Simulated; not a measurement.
# Relaxation around Si on the Zn site in ZnS

Si on the Zn site in ZnS, a crystal with space group F4̄3m: charge state +1, in a supercell of 54 atoms whose total spin moment was set to 1 μB. The atoms were relaxed with r²SCAN.

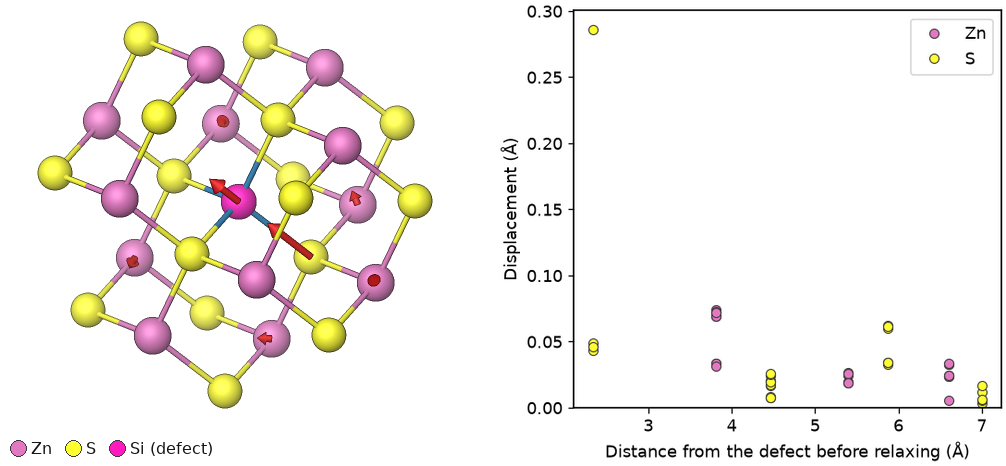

Left: the surroundings of the defect before relaxing, with arrows 5 times as long as the displacements. Right: how far each other atom moves.

The nearest neighbours of the Si atom are four S. Their distance from it shrinks from 2.33 to 2.29 Å on average. They don't all do so alike: afterwards they lie between 2.24 and 2.31 Å away. Si itself leaves the site's centre by 0.19 Å. The largest displacement of another atom is 0.29 Å; beyond 5.7 Å, half the shortest distance between a defect and its periodic image, no atom moves by more than 0.07 Å.

Run time: 11 min on 4 threads of Intel Xeon Platinum 8259CL at 2.50GHz (Skylake/Cascade Lake), shared host (relaxation of atoms, r2SCAN, spin-polarised, Zn26SiS27, 54 atoms, charge +1, k-mesh 1×1×1, cutoff 500 eV).
